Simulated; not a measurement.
# V_O in Ga2O3 (R-3c): charge-transition levels and formation energies, part 2 of 2

Charge states of V_O in Ga2O3 (R-3c), set against the band edges. Model: a cell of 80 host atoms with 1 O taken out.

Place-levels on PBEsol runs: charge-transition levels and formation energies with image-charge correction and potential alignment at the atomic sites; PAW set soft_1.

So far. Step 3 (place-levels, PBEsol): Under PBEsol the gap is 2.70 eV, (+2/+1) 2.29, (+1/0) 2.03, (0/−1) 2.70 (with band filling) eV; the steps are inverted, so the lowest state changes at (+2/0) 2.16 eV.

## Step 5: Levels against the band edges, r2SCAN

Level of this step: place-levels on r2SCAN runs: charge-transition levels and formation energies with image-charge correction and potential alignment at the atomic sites; PAW set soft_1.

r2SCAN on the same structure is run to see how far the result rests on the functional, though not on the errors that semilocal functionals share; the sampling changes too, to one point at (¼, ¼, ¼), so differences hold both changes.

File qm1_M1.r2scan/input.yaml:

```yaml
crystal:
  checkpoint: "../qm1_M1.relax.run"
  host: checkpoint
total_charge: -1
basis:
  ecutwfc: 500
  xc_grid: 2
hamiltonian:
  xc: r2scan
  pseudopotentials: { kind: paw, paw: { folder: soft_1 } }
kpoints:
  mp_grid: { grid: [1, 1, 1], shift: [0.25, 0.25, 0.25] }
magnetization:
  spin_polarized: true
  initial_magnetization: 1
  spin_locking: { lock_magnetization: hard }
scf:
  occupations: { method: fermi_dirac, width: 0.01 }
  max_iter: 80
output:
  forces: true
  eigenvalues: true
  charged_corrections:
    epsilon: [4.48, 4.48, 4.34]
    static_epsilon: [13.08, 13.08, 18.82]
    defect_position: [0.625, 0.276392, 0.473608]
  eigenstates: { localisation: true }
  populations: true
  efg: {}
checkpoint:
  write: "../qm1_M1.r2scan.run"
  compress: false
  write_wavefunctions: false
  write_every: 100000
```

Elapsed: 2.8 min, on 4 threads of Arm Neoverse V1, shared host; peak memory 4.5 GiB.

File levels.r2scan.yaml:

```yaml
host:
  run: host.r2scan.run
states: [qm1_M1.r2scan.run, q0.r2scan.run, qp1_M1.r2scan.run, qp2.r2scan.run]
geometry_from:
  qm1_M1.r2scan.run: qm1_M1.relax.run
  q0.r2scan.run: q0.relax.run
  qp1_M1.r2scan.run: qp1_M1.relax.run
  qp2.r2scan.run: qp2.relax.run
  host.r2scan.run: host.relax.run
chemical_potentials:
  O:
    energy: -565.989614
    dataset: <sha256 of the dataset>
```

Launch:

```sh
$ dft place-levels levels.r2scan.yaml -- --threads 4 --pin off --max-ram 15073MiB
```

Numbers of over 12 decimals in the logs are rounded to 6 here.

The program printed:

```text
[...]
formation energy of charge +2: +0.328 eV with the Fermi level at the valence edge
formation energy of charge +1: +2.741 eV with the Fermi level at the valence edge
formation energy of charge 0: +5.080 eV with the Fermi level at the valence edge
formation energy of charge -1: +8.570 eV with the Fermi level at the valence edge
  edges by r2scan, gap 3.472 eV; the host is sampled to repeats of 10.00 Å
[... the lines on each state left out ...]
```

Wall time 0.3 s (4 threads).

Under r2SCAN the gap is 3.47 eV, (+2/+1) 2.41, (+1/0) 2.34, (0/−1) 3.49 (outside the gap) (with band filling) eV; the steps are inverted, so the lowest state changes at (+2/0) 2.38 eV.

## Step 6: A changed set-up

In this try the input is made faulty on purpose, to show what that does.

Another version of the file is tried.

levels.try0.yaml is levels.point.yaml with these lines changed:

```diff
-  run: host.point.run
+  run: qm1_M1.point.run
```

Launch:

```sh
$ dft place-levels levels.try0.yaml -- --threads 4 --pin off --max-ram 15073MiB
```

The program printed:

```text
Error: geometry_from (host.point.run): no state or end of a change is of that run, nor, for geometry_from, the host
```

Run time: 0.01 s. Hardware: 4 threads of Arm Neoverse V1, shared host.

The change: a defect cell named as host.

The command refused this file.

## Step 7: What a wrong or other choice does

In this try the input is made faulty on purpose, to show what that does.

Another version of the file is tried.

levels.try1.yaml is levels.point.yaml with these lines changed:

```diff
-states: [qm1_M1.point.run, q0.point.run, qp1_M1.point.run, qp2.point.run]
+states: [qm1_M1.relax.run, q0.point.run, qp1_M1.point.run, qp2.point.run]
-  qm1_M1.point.run: qm1_M1.relax.run
```

Launch:

```sh
$ dft place-levels levels.try1.yaml -- --threads 4 --pin off --max-ram 15073MiB
```

The program printed:

```text
Error: states: the states of charge -1 and +0 were not made alike: the mesh or its shifts (kpoints.further_shifts), scf.occupations
```

The job ended after 0.43 s (4 threads of Arm Neoverse V1, shared host).

The change: a state from another k-mesh.

No levels were formed: the file was rejected.

## Step 8: The ladder

Levels between neighbouring charges, in eV above each run's own valence top:

```tsv
	gap (eV)	(+2/+1)	(+1/0)	(0/−1)	CPU time a state at this stage (restarts are quicker than cold starts)
PBEsol, 2×2×2 shifted mesh	2.70	2.29	2.03	2.70	16 min
r2SCAN on PBEsol structures, (¼, ¼, ¼)	3.47	2.41	2.34	3.49	8.1 min
```

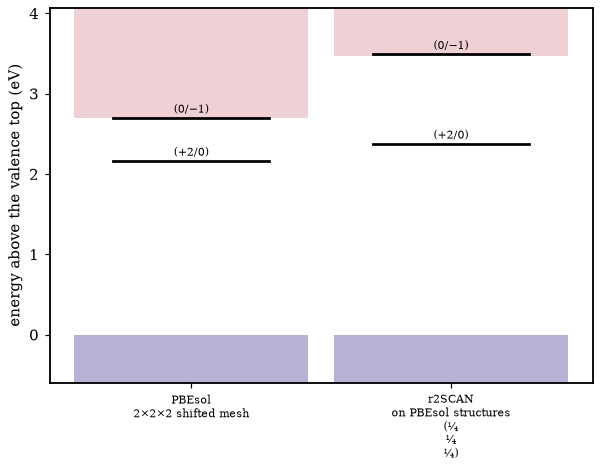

Levels between stable charges at each rung, each against its own band edges (shaded).

## Step 9: Summary of results

| Property | Result |
| --- | --- |
| gap of the host | 2.70 eV (PBEsol) |
| level (plus 2/plus 1) | 2.29 eV above the valence top, not a change between lowest states |
| level (plus 1/0) | 2.03 eV above the valence top, not a change between lowest states |
| level (0/minus 1) | 2.70 eV above the valence top, at the conduction bottom (3.96 eV above the valence top without the band-filling term) |
| level (plus 2/0) | 2.16 eV above the valence top |
| lowest of the charges placed, just above the valence top (0.02 eV) | +2 |
| lowest of the charges placed, just below the conduction bottom (0.02 eV) | 0 |
| lowest formation energy at mid-gap of the charges run, Ga-rich | 0.01 eV |
| lowest formation energy at mid-gap of the charges run, O-rich | 3.22 eV |
| standing of these levels | doubtful, see below |

Of the charges placed (−1, 0, +1 and +2), the lowest changes at 2.16 eV (+2/0) above the valence top, in a gap of 2.70 eV. A neutral run at a charged structure lies 0.02 eV below the neutral state placed. Unless it holds a band carrier, charge 0 isn't at its lowest here, and with that energy the steps would read (+1/0) 2.01 eV and (0/−1) 2.72 eV, which can change which charges are lowest. (+2/0) passes over charge +1, which lies 0.13 eV above the two there; a lower structure or spin state of it, if missed, would change that. Charges above +2 were not placed, so these runs say nothing of levels that involve them. States placed: +2 at 0 μB; +1 at 1 μB; 0 at 0 μB; −1 at 1 μB. Other spin states or structures, where not listed, weren't placed. The program finds carriers beyond a band edge of the host and adds a band-filling term at charge −1 (-1.26 eV); steps to such a charge show no bound level, and a defect level inside a band would be read the same way. Going from one point at (¼, ¼, ¼) to a 2×2×2 shifted mesh moves the levels that carry no band-filling term by up to 0.25 eV and formation energies against the elements by up to 0.31 eV; band-filling terms, which differ between samplings, are in these energies. Limits: PBEsol makes the gap too small and tends to spread out bound carriers; where a gas molecule sets a chemical potential or the host's formation energy, its binding is uncorrected; force components of up to 0.34 eV/Å remain in a run at the final settings.

[Logs are printed without paths, hosts, clocks, repeated set-up lines and the standing remarks that a program may print on its own settings, such as how far it seeks lower states.]

[Hosts, paths, dates, database ids (printed as entryN), source tags and the programs' standing remarks are cut or masked in the printed files.]

[Where a table of states has a column of steps, it counts the stored structures, which are thinned; the runs took as many ionic steps or more.]

[A defect's name tells the site on which it was built; relaxed atoms can leave that site.]

[For some hosts the program warned that the k-mesh of the response run may be too coarse for force constants and the static dielectric constant; such warnings are not shown here.]
